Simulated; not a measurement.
# Bands by layer and vacuum level of trilayer T-SnSe2, part 3 of 4

Aim: the bands that angle-resolved photoemission would see on trilayer T-SnSe2, and the vacuum level. Spin–orbit coupling is left out of the bands unless a step names it.

DFT, PBEsol, plane-wave PAW, default files, scalar-relativistic.

So far, gap on the k-mesh (eV): step 2 (relaxing the atoms) 0.596; step 3 (bands by layer) 0.510.

### 4. Field of 0.05 V/Å

A field of 0.05 V/Å is put across the sheets, as a gate would, with the atoms held; the dipole correction keeps the images out.

File input.yaml:

```yaml
crystal:
  lattice:
    - [3.8110000001, 0.0, 0.0]
    - [-1.9055000001, 3.3004228139, 0.0]
    - [0.0, 0.0, 30.327728]
  atoms:
    - { symbol: Se, position: [0.3333333333, 0.6666666667, 0.7400538887] }
    - { symbol: Sn, position: [0.0, 0.0, 0.6880900811] }
    - { symbol: Se, position: [0.6666666667, 0.3333333333, 0.635964668] }
    - { symbol: Se, position: [0.3333333333, 0.6666666667, 0.5519914999] }
    - { symbol: Sn, position: [0.0, 0.0, 0.5] }
    - { symbol: Se, position: [0.6666666667, 0.3333333333, 0.4480085001] }
    - { symbol: Se, position: [0.3333333333, 0.6666666667, 0.364035332] }
    - { symbol: Sn, position: [0.0, 0.0, 0.3119099189] }
    - { symbol: Se, position: [0.6666666667, 0.3333333333, 0.2599461113] }
kpoints:
  mp_grid: { grid: [12, 12, 1] }
  band_path:
    path:
      - [0.3333333333333, 0.3333333333333, 0.0]
      - [0.0, 0.0, 0.0]
      - [0.5, 0.0, 0.0]
      - [0.3333333333333, 0.3333333333333, 0.0]
    npoints: 16
scf:
  occupations: { method: fermi_dirac, width: 0.02 }
  n_extra_bands: 13
hamiltonian:
  xc: pbesol
  pseudopotentials: { kind: paw }
output:
  forces: true
  write_potential: true
  volumetric_format: []
  fatbands: true
efield:
  axis: 3
  dipole_correction: true
  amplitude: 0.05
```

Started as:

```sh
$ dft run input.yaml --threads 4 --pin off --max-ram 11264MiB --backend cpu --events-out ev --progress --plain --runs-dir out
```

Numbers of over 12 decimals in the logs are rounded to 6 here.

What it wrote:

```text
[...]
Crystal: 9 atoms, lattice volume = 381.459 Å³
Basis set: ecut = 420 eV, 7481 PW (Γ), exchange–correlation on 54×54×432 points (8 copies of the dense FFT grid, shifted against one another)
Bands: 82, of which v1, the nominal top of the filled ones, is band 69 counted from 1 (68 counted from 0)
Symmetry: 6 space group operations
k-points: 19 of 144 (time reversal used)
[...]
SCF iter   1: F=—  HF=-50398.289863 eV  |F-HF|=—  |Δ(HF+E_count)|=         —  Δρ=2.29e-2  dr2=2.58e0  ethr=1.86e-3  p=0.058 e·Å  D=2.76e-2 V/Å  ΔV_dip=-0.84 eV  dr2_dipole=3.28e-4  V_vac-E_F(+/−)=6.26/5.76 eV  ⟨swp⟩=1.7  Hψ=8171  notcnv=0
efield: sawtooth ramp at fractional position 0.9500 (placed from the atoms, in the widest stretch of the axis that holds none; the zero of the levels goes with the place), width 0.1000; the density the first Hamiltonian is built on has a dipole p = 0.058 e·Å; the dipole correction subtracts the counter field D = 2.76e-2 V/Å, which shifts the + side's vacuum level by -0.84 eV against the − side's; the planar-averaged density in the ramp window peaks in size at 7.3e-6 e/Å³
[...]
SCF iter   2: F=—  HF=-50397.590507 eV  |F-HF|=—  |Δ(HF+E_count)|=   6.99e-1  Δρ=1.07e-2  dr2=3.52e-1  ethr=1.86e-3  p=0.049 e·Å  D=2.34e-2 V/Å  ΔV_dip=-0.71 eV  dr2_dipole=2.82e-3  V_vac-E_F(+/−)=6.13/5.51 eV  ⟨swp⟩=3.4  Hψ=2349  notcnv=0  defer=1
[...]
SCF iter  13: F=-50397.542683 eV  HF=-50397.542683 eV  |F-HF|=1.64e-8  |Δ(HF+E_count)|=   4.16e-8  Δρ=1.74e-6  dr2=2.48e-8  ethr=7.25e-11  p=0.056 e·Å  D=2.65e-2 V/Å  ΔV_dip=-0.80 eV  dr2_dipole=1.03e-8  V_vac-E_F(+/−)=5.72/5.19 eV  ⟨swp⟩=15.2  Hψ=12072  notcnv=0
SCF 1 converged in 13 iterations: F = -50397.542683 eV  dr2 = 2.48e-8
[...]
efield: sawtooth ramp at fractional position 0.9500 (kept from the solve that this one continues, or follows in the run), width 0.1000; the density the first Hamiltonian is built on has a dipole p = 0.056 e·Å; the dipole correction subtracts the counter field D = 2.65e-2 V/Å, which shifts the + side's vacuum level by -0.80 eV against the − side's; the planar-averaged density in the ramp window peaks in size at 6.0e-6 e/Å³
SCF converged after 13 iterations
Free energy (F): -50397.542683 eV
[...]
Internal energy: -50397.542683 eV  (E = F + TS)
E sigma→0 (E₀):  -50397.542683 eV
Entropy (-TS):   -0.000000 eV (-0.000 meV/atom)
Fermi energy:    3.006496 eV
Dipole field:    D = 0.026370 V/Å  (p = 0.055590 e·Å, saw-weighted, corrected)
Work function:   not extracted (applied field tilts the vacuum); planar V_es + V_field profile in the machine report
Levels:          The Fermi level and band energies are counted from a zero that moves with the ramp; work functions are not
[...]
--- Forces (eV/Å), atoms counted from 1 ---
  atom   1  Se     0.00000000     0.00000000     0.07499041
  atom   2  Sn     0.00000000    -0.00000000     0.09543118
  atom   3  Se    -0.00000000    -0.00000000     0.00956730
  atom   4  Se     0.00000000     0.00000000     0.01675963
  atom   5  Sn     0.00000000     0.00000000     0.00852372
  atom   6  Se    -0.00000000    -0.00000000    -0.02486762
  atom   7  Se     0.00000000     0.00000000    -0.01990921
  atom   8  Sn    -0.00000000     0.00000000    -0.07280620
  atom   9  Se    -0.00000000    -0.00000000    -0.08765452
  max |Σ_I F_I| component: 3.47e-5 eV/Å
--- Band table (eV; the first three rows and the last of 19) ---
  k-point 0: bands = [... 65 lower, 2.3305, 2.3305, 2.4242, 2.4242, 3.6773, 4.3935, 5.0169, 5.4304, ... 9 higher]
  k-point 1: bands = [... 65 lower, 2.1821, 2.3943, 2.5099, 2.5693, 4.2752, 4.6680, 4.9817, 5.8354, ... 9 higher]
  k-point 2: bands = [... 65 lower, 2.1190, 2.3942, 2.5653, 2.6719, 4.3422, 4.6972, 4.9985, 6.1636, ... 9 higher]
  k-point 18: bands = [... 65 lower, 1.5517, 1.5547, 2.2701, 2.2753, 3.4896, 4.2219, 4.9455, 7.1178, ... 9 higher]
```

The job ended after 1.7 min (4 threads of Intel Xeon at 2.50GHz (Skylake/Cascade Lake), shared host; peak memory 1.6 GiB; 6.7 min of CPU time).

Numbers from this step:

```yaml
free_energy: -50397.5427 eV
fermi_energy: 3.006 eV
symmetry_operations: 6
gap_on_the_k_mesh: 0.5093 eV
gap_on_the_path: 0.4768 eV
least_direct_gap_on_the_path: 0.8899 eV
valence_top_on_path: 0.0204 eV
dipole_of_the_cell_along_the_normal: 0.056 e*A
```

The electronic bands at the labelled points (eV, zero at the valence-band maximum; v1 is the highest filled band, c1 the lowest empty one):

| point | v4 | v3 | v2 | v1 | c1 | c2 | c3 | c4 |
| --- | --- | --- | --- | --- | --- | --- | --- | --- |
| K | -1.20 | -1.20 | -0.48 | -0.48 | 0.74 | 1.47 | 2.19 | 4.37 |
| Γ | -0.42 | -0.42 | -0.33 | -0.33 | 0.92 | 1.64 | 2.26 | 2.68 |
| M | -1.09 | -1.04 | -0.71 | -0.41 | 0.52 | 0.55 | 1.03 | 3.48 |
| K | -1.20 | -1.20 | -0.48 | -0.48 | 0.74 | 1.47 | 2.19 | 4.37 |

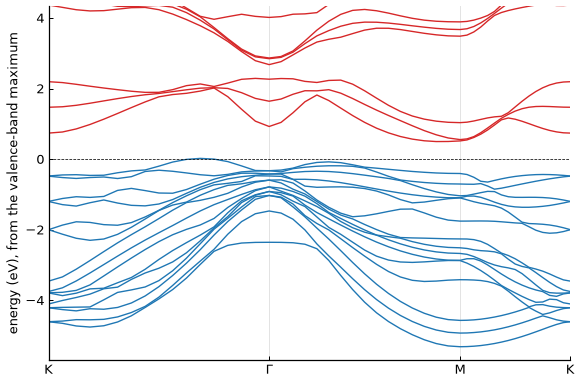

Electronic bands along the path; lines of filled and empty bands in two colours.

The two runs compared:

| quantity | this run | base run | difference |
| --- | --- | --- | --- |
| gap on the path (eV) | 0.4768 | 0.477 | -2.0e-4 |
| gap on the k-mesh (eV) | 0.50927 | 0.51005 | -7.8e-4 |

On this path the gap is indirect, 0.48 eV, with the valence top between K and Γ and the conduction bottom between Γ and M. The least direct gap is 0.89 eV.

### 5. Field of 0.1 V/Å

A field of 0.1 V/Å is put across the sheets, as a gate would, with the atoms held; the dipole correction keeps the images out.

Edit input.yaml of step 4 so:

```diff
@@ -38,2 +38,2 @@
   dipole_correction: true
-  amplitude: 0.05
+  amplitude: 0.1
```

What it wrote:

```text
[...]
Crystal: 9 atoms, lattice volume = 381.459 Å³
Basis set: ecut = 420 eV, 7481 PW (Γ), exchange–correlation on 54×54×432 points (8 copies of the dense FFT grid, shifted against one another)
Bands: 82, of which v1, the nominal top of the filled ones, is band 69 counted from 1 (68 counted from 0)
Symmetry: 6 space group operations
k-points: 19 of 144 (time reversal used)
[...]
SCF iter  13: F=-50397.546867 eV  HF=-50397.546867 eV  |F-HF|=9.60e-9  |Δ(HF+E_count)|=   2.61e-8  Δρ=1.17e-6  dr2=1.29e-8  ethr=7.25e-11  p=0.112 e·Å  D=5.29e-2 V/Å  ΔV_dip=-1.61 eV  dr2_dipole=5.11e-9  V_vac-E_F(+/−)=5.97/4.91 eV  ⟨swp⟩=16.0  Hψ=11909  notcnv=0
SCF 1 converged in 13 iterations: F = -50397.546867 eV  dr2 = 1.29e-8
[...]
SCF converged after 13 iterations
Free energy (F): -50397.546867 eV
[...]
Internal energy: -50397.546867 eV  (E = F + TS)
E sigma→0 (E₀):  -50397.546867 eV
Entropy (-TS):   -0.000000 eV (-0.000 meV/atom)
Fermi energy:    3.004869 eV
Dipole field:    D = 0.052992 V/Å  (p = 0.111711 e·Å, saw-weighted, corrected)
Work function:   not extracted (applied field tilts the vacuum); planar V_es + V_field profile in the machine report
[...]
--- Forces (eV/Å), atoms counted from 1 ---
  atom   1  Se     0.00000000     0.00000000     0.06883933
  atom   2  Sn     0.00000000    -0.00000000     0.10691465
  atom   3  Se    -0.00000000    -0.00000000     0.00415333
  atom   4  Se     0.00000000     0.00000000     0.01281950
  atom   5  Sn     0.00000000     0.00000000     0.01712197
  atom   6  Se    -0.00000000    -0.00000000    -0.02912146
  atom   7  Se     0.00000000     0.00000000    -0.02496363
  atom   8  Sn    -0.00000000     0.00000000    -0.06144561
  atom   9  Se    -0.00000000    -0.00000000    -0.09431160
  max |Σ_I F_I| component: 6.48e-6 eV/Å
--- Band table (eV; the first three rows and the last of 19) ---
  k-point 0: bands = [... 65 lower, 2.3272, 2.3272, 2.4291, 2.4291, 3.6764, 4.3933, 5.0167, 5.4291, ... 9 higher]
  k-point 1: bands = [... 65 lower, 2.1805, 2.3915, 2.5139, 2.5695, 4.2736, 4.6679, 4.9826, 5.8317, ... 9 higher]
  k-point 2: bands = [... 65 lower, 2.1176, 2.3925, 2.5679, 2.6721, 4.3409, 4.6965, 4.9998, 6.1608, ... 9 higher]
  k-point 18: bands = [... 65 lower, 1.5499, 1.5559, 2.2679, 2.2784, 3.4888, 4.2215, 4.9460, 7.1128, ... 9 higher]
```

The job ended after 99 s (4 threads; peak memory 1.6 GiB).

This step gave:

```yaml
free_energy: -50397.5469 eV
fermi_energy: 3.005 eV
gap_on_the_k_mesh: 0.5055 eV
gap_on_the_path: 0.4739 eV
least_direct_gap_on_the_path: 0.886 eV
dipole_of_the_cell_along_the_normal: 0.112 e*A
```

The electronic bands at the labelled points (eV, zero at the valence-band maximum; v1 is the highest filled band, c1 the lowest empty one):

| point | v4 | v3 | v2 | v1 | c1 | c2 | c3 | c4 |
| --- | --- | --- | --- | --- | --- | --- | --- | --- |
| K | -1.20 | -1.20 | -0.49 | -0.47 | 0.73 | 1.47 | 2.19 | 4.36 |
| Γ | -0.43 | -0.43 | -0.32 | -0.32 | 0.92 | 1.64 | 2.26 | 2.68 |
| M | -1.10 | -1.03 | -0.71 | -0.41 | 0.51 | 0.56 | 1.03 | 3.48 |
| K | -1.20 | -1.20 | -0.49 | -0.47 | 0.73 | 1.47 | 2.19 | 4.36 |

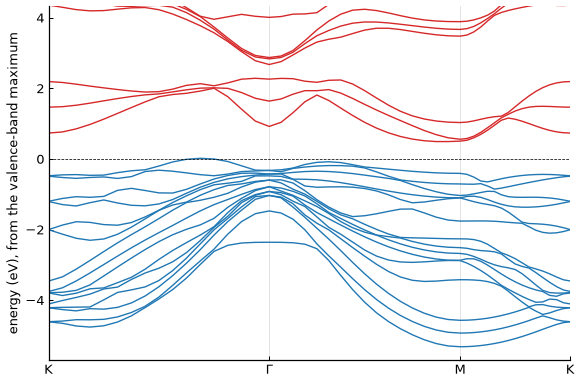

Electronic bands along the path; lines of filled and empty bands in two colours.

The two runs compared:

| quantity | this run | base run | difference |
| --- | --- | --- | --- |
| gap on the path (eV) | 0.4739 | 0.477 | -0.00310 |
| gap on the k-mesh (eV) | 0.50552 | 0.51005 | -0.00453 |

The path shows an indirect gap of 0.47 eV (valence top between K and Γ, conduction bottom between Γ and M). The least direct gap is 0.89 eV.

### 6. Field of 0.2 V/Å

A field of 0.2 V/Å is put across the sheets, as a gate would, with the atoms held; the dipole correction keeps the images out.

Edit input.yaml of step 5 so:

```diff
@@ -38,2 +38,2 @@
   dipole_correction: true
-  amplitude: 0.1
+  amplitude: 0.2
```

What it wrote:

```text
[...]
Crystal: 9 atoms, lattice volume = 381.459 Å³
Basis set: ecut = 420 eV, 7481 PW (Γ), exchange–correlation on 54×54×432 points (8 copies of the dense FFT grid, shifted against one another)
Bands: 82, of which v1, the nominal top of the filled ones, is band 69 counted from 1 (68 counted from 0)
Symmetry: 6 space group operations
k-points: 19 of 144 (time reversal used)
[...]
SCF iter  14: F=-50397.563604 eV  HF=-50397.563604 eV  |F-HF|=1.09e-7  |Δ(HF+E_count)|=   5.22e-8  Δρ=1.70e-6  dr2=7.19e-8  ethr=7.25e-11  p=0.223 e·Å  D=1.06e-1 V/Å  ΔV_dip=-3.21 eV  dr2_dipole=3.97e-8  V_vac-E_F(+/−)=6.47/4.35 eV  ⟨swp⟩=8.3  Hψ=9883  notcnv=0
SCF 1 converged in 14 iterations: F = -50397.563604 eV  dr2 = 7.19e-8
[...]
SCF converged after 14 iterations
Free energy (F): -50397.563604 eV
[...]
Internal energy: -50397.563604 eV  (E = F + TS)
E sigma→0 (E₀):  -50397.563604 eV
Entropy (-TS):   -0.000000 eV (-0.000 meV/atom)
Fermi energy:    2.998940 eV
Dipole field:    D = 0.106047 V/Å  (p = 0.223555 e·Å, saw-weighted, corrected)
Work function:   not extracted (applied field tilts the vacuum); planar V_es + V_field profile in the machine report
[...]
--- Forces (eV/Å), atoms counted from 1 ---
  atom   1  Se     0.00000000     0.00000000     0.05717108
  atom   2  Sn     0.00000000    -0.00000000     0.12976896
  atom   3  Se    -0.00000000    -0.00000000    -0.00688347
  atom   4  Se     0.00000000     0.00000000     0.00530828
  atom   5  Sn     0.00000000     0.00000000     0.03420380
  atom   6  Se    -0.00000000    -0.00000000    -0.03788437
  atom   7  Se     0.00000000     0.00000000    -0.03475815
  atom   8  Sn     0.00000000     0.00000000    -0.03882758
  atom   9  Se    -0.00000000    -0.00000000    -0.10812570
  max |Σ_I F_I| component: 2.71e-5 eV/Å
--- Band table (eV; the first three rows and the last of 19) ---
  k-point 0: bands = [... 65 lower, 2.3171, 2.3171, 2.4458, 2.4458, 3.6730, 4.3924, 5.0155, 5.4237, ... 9 higher]
  k-point 1: bands = [... 65 lower, 2.1741, 2.3823, 2.5281, 2.5703, 4.2672, 4.6675, 4.9861, 5.8174, ... 9 higher]
  k-point 2: bands = [... 65 lower, 2.1117, 2.3864, 2.5776, 2.6730, 4.3355, 4.6937, 5.0050, 6.1499, ... 9 higher]
  k-point 18: bands = [... 65 lower, 1.5457, 1.5577, 2.2643, 2.2854, 3.4856, 4.2202, 4.9478, 7.1008, ... 9 higher]
```

Run time: 1.7 min. Hardware: 4 threads; peak memory 1.6 GiB; 6.8 min of CPU time.

This step gave:

```yaml
free_energy: -50397.5636 eV
fermi_energy: 2.999 eV
gap_on_the_k_mesh: 0.4818 eV
gap_on_the_path: 0.4576 eV
least_direct_gap_on_the_path: 0.8712 eV
valence_top_on_path: 0.0206 eV
dipole_of_the_cell_along_the_normal: 0.223 e*A
```

The electronic bands at the labelled points (eV, zero at the valence-band maximum; v1 is the highest filled band, c1 the lowest empty one):

| point | v4 | v3 | v2 | v1 | c1 | c2 | c3 | c4 |
| --- | --- | --- | --- | --- | --- | --- | --- | --- |
| K | -1.21 | -1.20 | -0.49 | -0.47 | 0.73 | 1.47 | 2.19 | 4.35 |
| Γ | -0.44 | -0.44 | -0.31 | -0.31 | 0.92 | 1.64 | 2.26 | 2.67 |
| M | -1.11 | -1.02 | -0.71 | -0.40 | 0.48 | 0.58 | 1.03 | 3.47 |
| K | -1.21 | -1.20 | -0.49 | -0.47 | 0.73 | 1.47 | 2.19 | 4.35 |

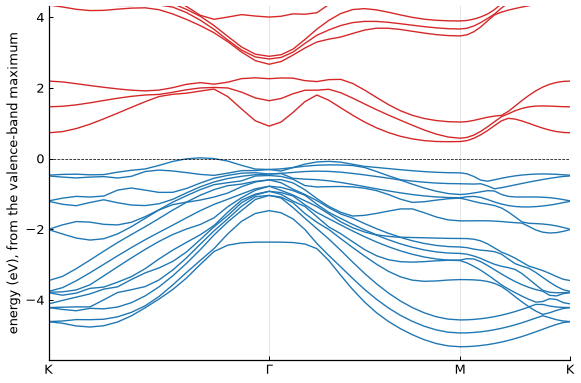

Electronic bands along the path; lines of filled and empty bands in two colours.

The two runs compared:

| quantity | this run | base run | difference |
| --- | --- | --- | --- |
| gap on the path (eV) | 0.4576 | 0.477 | -0.0194 |
| gap on the k-mesh (eV) | 0.48180 | 0.51005 | -0.0283 |

On this path the gap is indirect, 0.46 eV, with the valence top between K and Γ and the conduction bottom between Γ and M. The least direct gap is 0.87 eV.

### 7. Field of 0.3 V/Å

A field of 0.3 V/Å is put across the sheets, as a gate would, with the atoms held; the dipole correction keeps the images out.

Edit input.yaml of step 6 so:

```diff
@@ -38,2 +38,2 @@
   dipole_correction: true
-  amplitude: 0.2
+  amplitude: 0.3
```

What it wrote:

```text
[...]
Crystal: 9 atoms, lattice volume = 381.459 Å³
Basis set: ecut = 420 eV, 7481 PW (Γ), exchange–correlation on 54×54×432 points (8 copies of the dense FFT grid, shifted against one another)
Bands: 82, of which v1, the nominal top of the filled ones, is band 69 counted from 1 (68 counted from 0)
Symmetry: 6 space group operations
k-points: 19 of 144 (time reversal used)
[...]
SCF iter  14: F=-50397.591503 eV  HF=-50397.591503 eV  |F-HF|=1.34e-7  |Δ(HF+E_count)|=   3.06e-9  Δρ=1.61e-6  dr2=7.63e-8  ethr=7.25e-11  p=0.335 e·Å  D=1.59e-1 V/Å  ΔV_dip=-4.82 eV  dr2_dipole=6.27e-8  V_vac-E_F(+/−)=6.98/3.80 eV  ⟨swp⟩=9.0  Hψ=9593  notcnv=0
SCF 1 converged in 14 iterations: F = -50397.591503 eV  dr2 = 7.63e-8
[...]
SCF converged after 14 iterations
Free energy (F): -50397.591503 eV
[...]
Internal energy: -50397.591502 eV  (E = F + TS)
E sigma→0 (E₀):  -50397.591502 eV
Entropy (-TS):   -0.000000 eV (-0.000 meV/atom)
Fermi energy:    2.990531 eV
Dipole field:    D = 0.159053 V/Å  (p = 0.335296 e·Å, saw-weighted, corrected)
Work function:   not extracted (applied field tilts the vacuum); planar V_es + V_field profile in the machine report
[...]
--- Forces (eV/Å), atoms counted from 1 ---
  atom   1  Se     0.00000000     0.00000000     0.04617163
  atom   2  Sn     0.00000000     0.00000000     0.15278356
  atom   3  Se    -0.00000000    -0.00000000    -0.01839737
  atom   4  Se     0.00000000     0.00000000    -0.00170512
  atom   5  Sn     0.00000000     0.00000000     0.05114130
  atom   6  Se    -0.00000000    -0.00000000    -0.04698792
  atom   7  Se     0.00000000     0.00000000    -0.04400629
  atom   8  Sn    -0.00000000     0.00000000    -0.01651020
  atom   9  Se    -0.00000000    -0.00000000    -0.12253616
  max |Σ_I F_I| component: 4.66e-5 eV/Å
--- Band table (eV; the first three rows and the last of 19) ---
  k-point 0: bands = [... 65 lower, 2.3062, 2.3062, 2.4677, 2.4677, 3.6673, 4.3908, 5.0134, 5.4149, ... 9 higher]
  k-point 1: bands = [... 65 lower, 2.1635, 2.3708, 2.5476, 2.5716, 4.2567, 4.6666, 4.9916, 5.7957, ... 9 higher]
  k-point 2: bands = [... 65 lower, 2.1021, 2.3778, 2.5921, 2.6745, 4.3266, 4.6893, 5.0132, 6.1321, ... 9 higher]
  k-point 18: bands = [... 65 lower, 1.5407, 1.5586, 2.2618, 2.2934, 3.4802, 4.2179, 4.9507, 7.0862, ... 9 higher]
```

The job ended after 1.7 min (4 threads; peak memory 1.6 GiB; 6.7 min of CPU time).

Numbers from this step:

* free energy: -50397.5915 eV
* Fermi energy: 2.991 eV
* gap on the k-mesh: 0.4545 eV
* gap on the path: 0.4337 eV
* least direct gap on the path: 0.8481 eV
* valence top on path: 0.0208 eV
* dipole of the cell along the normal: 0.335 e*A

Electronic bands along the path, in eV, zero at the valence-band maximum; v1 is the highest filled band, c1 the lowest empty one:

| point | v4 | v3 | v2 | v1 | c1 | c2 | c3 | c4 |
| --- | --- | --- | --- | --- | --- | --- | --- | --- |
| K | -1.22 | -1.20 | -0.50 | -0.46 | 0.72 | 1.46 | 2.19 | 4.33 |
| Γ | -0.45 | -0.45 | -0.29 | -0.29 | 0.91 | 1.63 | 2.26 | 2.66 |
| M | -1.12 | -1.00 | -0.72 | -0.40 | 0.45 | 0.59 | 1.03 | 3.46 |
| K | -1.22 | -1.20 | -0.50 | -0.46 | 0.72 | 1.46 | 2.19 | 4.33 |

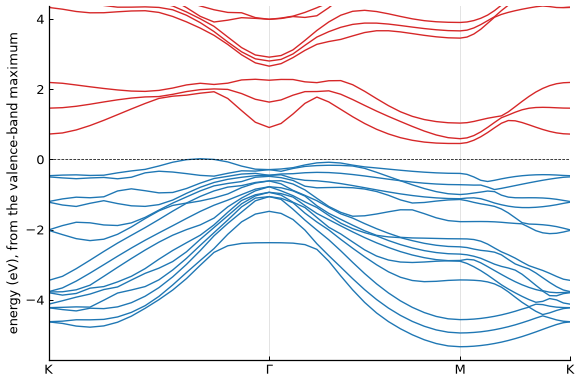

Electronic bands along the path; lines of filled and empty bands in two colours.

Side by side:

| quantity | this run | base run | difference |
| --- | --- | --- | --- |
| gap on the path (eV) | 0.4337 | 0.477 | -0.0433 |
| gap on the k-mesh (eV) | 0.45448 | 0.51005 | -0.0556 |

One result that differs is the gap on the k-mesh, 0.454 eV against 0.510 eV.

[end of part 3 of 4]

[Logs are printed without paths, hosts, clocks, repeated set-up lines and the standing remarks that a program may print on its own settings, such as how far it seeks lower states.]

[Hosts, paths, dates, database ids (printed as entryN), source tags and the programs' standing remarks are cut or masked in the printed files.]

[Maps of the electrostatic potential energy from the program leave out the sawtooth potential of an applied field or a dipole correction, so their vacuum need not be flat; work functions include it.]
